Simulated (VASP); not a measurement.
# BiTeBr and BiTeI side by side

BiTeBr and BiTeI in one structure type (P3m1), both from a PBE calculation by VASP. They differ in one element alone, Br and I, which stand in one column of the periodic table. Each panel has its zero at its own valence-band top.

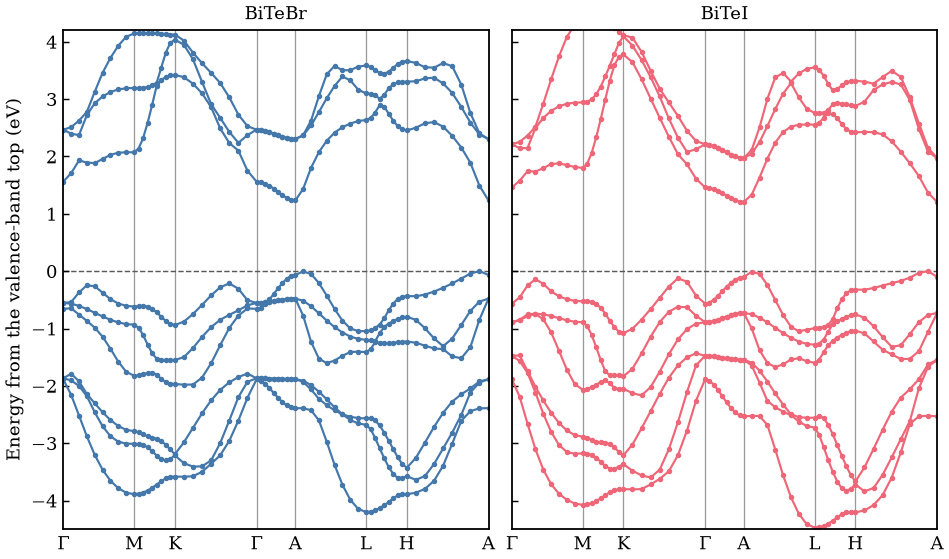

```
compound  a (Å)  gap on the path (eV)      kind                                     valence top  conduction bottom
  BiTeBr   4.31                  1.23  indirect  between A and H (about 11 % of the way from A)                  A
   BiTeI   4.34                  1.21  indirect  between A and H (about 11 % of the way from A)                  A
```

From BiTeBr to BiTeI the gap falls, from 1.23 to 1.21 eV. Both gaps are indirect on this path. Spin–orbit coupling is left out, which matters most for the heaviest of them.

Run times and hardware (VASP, SCF and bands, PBE, 3 atoms, k-mesh 6×6×4, cutoff 350 eV), on shared hosts:

| formula | hardware | wall time |
| --- | --- | --- |
| BiTeBr | 4 MPI ranks of Intel Xeon Platinum 8375C at 2.90GHz (Ice Lake) | 46 s |
| BiTeI | 4 MPI ranks of AMD EPYC 9R45 (Zen 5) | 18 s |
